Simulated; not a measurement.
**Run report: B6, single-point calculation**

- system: B6
- method: RKS r2SCANh-D4/def2-TZVP

The geometry comes from this level: r2SCAN-D4/def2-SVP.

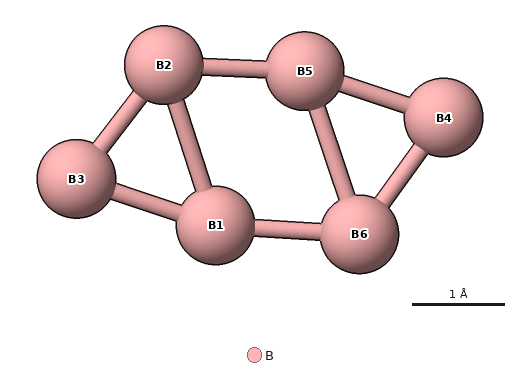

The structure (ball-and-stick view, seen on its broad side; atoms are numbered from 1 in the order of the input). Bond lengths as drawn: B–B 1.58 to 1.89 Å.

The input:
```yaml
crystal:
  periodic: [false, false, false]
  atoms:
    - {symbol: B, position_ang: [0.723701, -0.604893, 0.255388]}
    - {symbol: B, position_ang: [0.108669, 1.016401, 1.019159]}
    - {symbol: B, position_ang: [1.259652, 0.113410, 1.615579]}
    - {symbol: B, position_ang: [-1.317014, -0.166093, -1.564695]}
    - {symbol: B, position_ang: [-0.769661, 0.562182, -0.214270]}
    - {symbol: B, position_ang: [-0.005347, -0.921007, -1.111171]}
basis:
  gaussian: {orbitals: def2-TZVP, initial_orbitals: start.molden}
hamiltonian: {xc: {name: r2SCANh}, dispersion: d4}
scf: {omitted_lower_state_checks: [starts]}
output: {orbitals: {seedname: orbitals}}
```

Hardware: 4 threads of Arm Neoverse V2, 23 GiB of memory available, shared host.

Launch command:
```bash
dft run in.yaml --threads 4 --pin off --events-out ev --progress --plain --max-ram 4787MiB
```

What the program printed:
```
Functional definition: r2SCANh
  name "r2SCANh"
  cite "Bursch, Neugebauer, Ehlert & Grimme, J. Chem. Phys. 156, 134105 (2022) doi:10.1063/5.0086040"
  cite "Furness, Kaplan, Ning, Perdew & Sun, J. Phys. Chem. Lett. 11, 8208 (2020) doi:10.1021/acs.jpclett.0c02405"
  cite "Furness, Kaplan, Ning, Perdew & Sun, J. Phys. Chem. Lett. 11, 9248 (2020) doi:10.1021/acs.jpclett.0c03077"
  parent r2scan
  parameter a = 0.1
  parameter k0 = 0.174
  parameter k1 = 0.065
  parameter a1 = 4.9479
  exchange = (1 - a)*r2scan_x(k0 = k0, k1 = k1, a1 = a1) + a*exact_x
  correlation = r2scan_c
these checks for a lower state are left out or cut short: starts
1014 factors; their error is unknown
mean field evaluation 1: about -4046.4033 eV, gradient 4.7e0 eV
mean field evaluation 2: about -4046.4334 eV, gradient 4.6e-2 eV
mean field evaluation 4: about -4046.4211 eV, gradient 7.8e-4 eV
mean field -4046.42108781 eV, -148.7032322143 hartree, gradient 2.1e-5 eV, S^2 0.000000; 0 other end points of the search recorded, 0 dependent functions left out
reference -4046.42109891 eV, -148.7032326221 hartree; 15, 15 occupied and 171, 171 virtual orbitals, 1014 factors
Total energy: -4046.46424321 eV, -148.7048181459 hartree
Checks for a lower state left out: starts
```

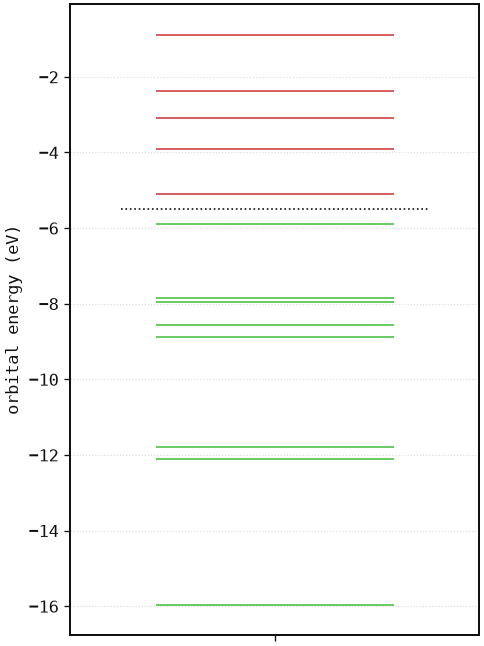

Orbital energies near the frontier; the dotted line parts filled from empty levels, and levels within 0.02 eV of each other stand side by side. Highest filled −5.88 eV, lowest empty −5.10 eV, 0.78 eV apart.

Results in brief:

```csv
quantity,value
outcome,converged
total energy,−4046.4642 eV
mean-field energy,−4046.4211 eV
dispersion energy,−0.0431 eV
SCF solution under orbital rotations,stable
HOMO,−5.88 eV
LUMO,−5.10 eV
wall time,2.8 s (CPU time 9.8 s)
peak memory,0.39 GiB
```
